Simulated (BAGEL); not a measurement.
**H2CO (formaldehyde) at B3LYP/def2-TZVPP (density fitting with qzvpp-jkfit)**

Aim: the energy change on altering one bond length of H2CO (formaldehyde) at B3LYP/def2-TZVPP (density fitting with qzvpp-jkfit), from 2 runs. 

Program for the calculation: BAGEL 1.2.2.

15 further runs of the same task are left out: 15 set aside as unsound or not needed.

**Measured values to compare with.**

From NIST CCCBDB, for the gas: dipole moment 2.33 D.

How close the calculation comes is told below.

## (1) The structure to begin with

H2CO has 4 atoms, charge 0, and is taken as a singlet. SMILES: `C=O`. Geometry: relaxed at PBE0-D4/def2-TZVP.

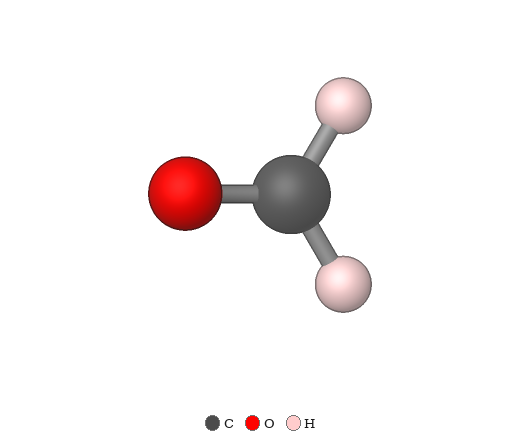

Viewed from a chosen angle; carbon dark grey, oxygen red, hydrogen pink.

## (2) The energy at B3LYP/def2-TZVPP (density fitting with qzvpp-jkfit)

input.json reads:

```json
{ "bagel": [

{
  "title": "molecule",
  "basis": "tzvpp",
  "df_basis": "qzvpp-jkfit",
  "angstrom": "true",
  "geometry": [
    { "atom": "C", "xyz": [      -0.002800,      -0.002200,      -0.003300 ] },
    { "atom": "O", "xyz": [       0.692000,       0.544400,       0.801300 ] },
    { "atom": "H", "xyz": [      -0.544800,       0.559700,      -0.790500 ] },
    { "atom": "H", "xyz": [      -0.144300,      -1.101900,      -0.007500 ] }
  ]
},

{
  "title": "ks",
  "xc_func": "b3lyp"
},

{
  "title": "print",
  "file": "orbitals.molden",
  "orbitals": "true"
}

]}
```

On the command line:

```console
$ BAGEL_NUM_THREADS=1 BAGEL input.json > input.out
```

The program printed:

```text
* using 1 threads per process

  ===============================================================
  ===============================================================

  *** Geometry ***

  { "atom" : "C", "xyz" : [     -0.005291,     -0.004157,     -0.006236 ] },
  { "atom" : "O", "xyz" : [      1.307690,      1.028767,      1.514238 ] },
  { "atom" : "H", "xyz" : [     -1.029523,      1.057680,     -1.493829 ] },
  { "atom" : "H", "xyz" : [     -0.272687,     -2.082289,     -0.014173 ] },

  Number of auxiliary basis functions:      188

  Since a DF basis is specified, we compute 2- and 3-index integrals:
    o Being stored without compression. Storage requirement is 0.012 GB

  Number of basis functions:       90
  Number of electrons      :       16

    * METHOD: MOLECULE                             0.05

  *** Kohn-Sham DFT ***

    * Removing 5210 points whose weight is below 1.00e-10
    * Grid points: 54414

  === Nuclear Repulsion ===
    31.4580731864

       - DIIS with orbital gradients will be used.

  === KS iteration (b3lyp / tzvpp) ===
      0        -94.45673933          0.18066152           0.22
      1        -93.60300454          0.14397507           0.22
      2        -97.55896107          0.20495299           0.22
      3       -110.43712119          0.12401291           0.22
      4       -112.93858308          0.07874109           0.22
      5       -114.12259574          0.04264025           0.22
      6       -114.33637123          0.03064931           0.22
      7       -114.55022828          0.00510482           0.21
      8       -114.55441186          0.00164368           0.22
      9       -114.55502828          0.00018921           0.22
     10       -114.55503454          0.00004432           0.21
     11       -114.55503489          0.00000789           0.22
     12       -114.55503490          0.00000073           0.22
     13       -114.55503490          0.00000018           0.20
     14       -114.55503490          0.00000003           0.22
     15       -114.55503490          0.00000001           0.22
     16       -114.55503490          0.00000000           0.20
    * SCF iteration converged.

    * Permanent dipole moment:
           (    0.528073,     0.415387,     0.611519) a.u.

    * METHOD: KS                                   3.95

    * METHOD: PRINT                                0.02

  ===============================================================
```

It took 4.5 s on 1 thread of Intel Xeon 6975P-C (Granite Rapids), shared host; peak memory 0.24 GiB.

## (3) The distorted shape at the same level

calc.json reads:

```json
{ "bagel" : [

{
  "title" : "molecule",
  "basis" : "tzvpp",
  "df_basis" : "qzvpp-jkfit",
  "angstrom" : true,
  "geometry" : [
    { "atom" : "C", "xyz" : [       0.159805,      -0.170776,       0.232868 ] },
    { "atom" : "O", "xyz" : [       0.854605,       0.375824,       1.037468 ] },
    { "atom" : "H", "xyz" : [      -0.544800,       0.559700,      -0.790500 ] },
    { "atom" : "H", "xyz" : [       0.018305,      -1.270476,       0.228668 ] }
  ]
},

{ "title" : "ks", "xc_func" : "b3lyp" },

{ "title" : "print", "file" : "orbitals.molden", "orbitals" : true }

]}
```

On the command line:

```console
$ BAGEL_NUM_THREADS=1 BAGEL calc.json > calc.out
```

The program printed:

```text
* using 1 threads per process

  ===============================================================
  ===============================================================

  *** Geometry ***

  { "atom" : "C", "xyz" : [      0.301988,     -0.322720,      0.440057 ] },
  { "atom" : "O", "xyz" : [      1.614969,      0.710204,      1.960530 ] },
  { "atom" : "H", "xyz" : [     -1.029523,      1.057680,     -1.493829 ] },
  { "atom" : "H", "xyz" : [      0.034591,     -2.400852,      0.432120 ] },

  Number of auxiliary basis functions:      188

  Since a DF basis is specified, we compute 2- and 3-index integrals:
    o Being stored without compression. Storage requirement is 0.012 GB

  Number of basis functions:       90
  Number of electrons      :       16

    * METHOD: MOLECULE                             0.07

  *** Kohn-Sham DFT ***

    * Removing 4841 points whose weight is below 1.00e-10
    * Grid points: 54783

  === Nuclear Repulsion ===
    30.4926835774

       - DIIS with orbital gradients will be used.

  === KS iteration (b3lyp / tzvpp) ===
      0        -94.47413980          0.17776780           0.24
      1        -93.27669205          0.13408673           0.22
      2        -97.84250081          0.19855014           0.24
      3       -109.39212139          0.12876357           0.22
      4       -112.29149997          0.08681618           0.24
      5       -113.68014348          0.05566388           0.21
      6       -114.27330560          0.03072519           0.22
      7       -114.42490049          0.02181722           0.22
      8       -114.51652416          0.00505973           0.21
      9       -114.52227898          0.00036134           0.22
     10       -114.52230693          0.00009692           0.21
     11       -114.52230924          0.00002543           0.21
     12       -114.52230937          0.00000323           0.16
     13       -114.52230937          0.00000151           0.12
     14       -114.52230937          0.00000015           0.11
     15       -114.52230937          0.00000001           0.15
     16       -114.52230937          0.00000001           0.14
    * SCF iteration converged.

    * Permanent dipole moment:
           (    0.403462,     0.523995,     0.433848) a.u.

    * METHOD: KS                                   3.68

    * METHOD: PRINT                                0.01

  ===============================================================
```

It took 4.2 s on 1 thread of Intel Xeon 6975P-C (Granite Rapids), shared host; peak memory 0.24 GiB.

## (4) Results

At B3LYP/def2-TZVPP (density fitting with qzvpp-jkfit):

```
                                                         quantity          value
                                        first shape: total energy  -114.55503 Eh
                                       first shape: dipole moment         2.31 D
                                         first shape: HOMO energy       -7.60 eV
                                         first shape: LUMO energy       -1.58 eV
                                       first shape: HOMO–LUMO gap        6.03 eV
                                    distorted shape: total energy  -114.52231 Eh
                                   distorted shape: dipole moment         2.01 D
                                     distorted shape: HOMO energy       -7.64 eV
                                     distorted shape: LUMO energy       -1.68 eV
                                   distorted shape: HOMO–LUMO gap        5.96 eV
energy change with the C1–H3 bond stretched from 1.109 to 1.441 Å       0.891 eV
```

With the C1–H3 bond stretched from 1.109 to 1.441 Å the energy rises by 0.89 eV (20.5 kcal/mol). The first shape isn't relaxed at this level, so the change isn't measured from a minimum. Experiment gives 2.33 D for the dipole moment (NIST CCCBDB), so the computed value is 0.02 D (0.9 %) too low.
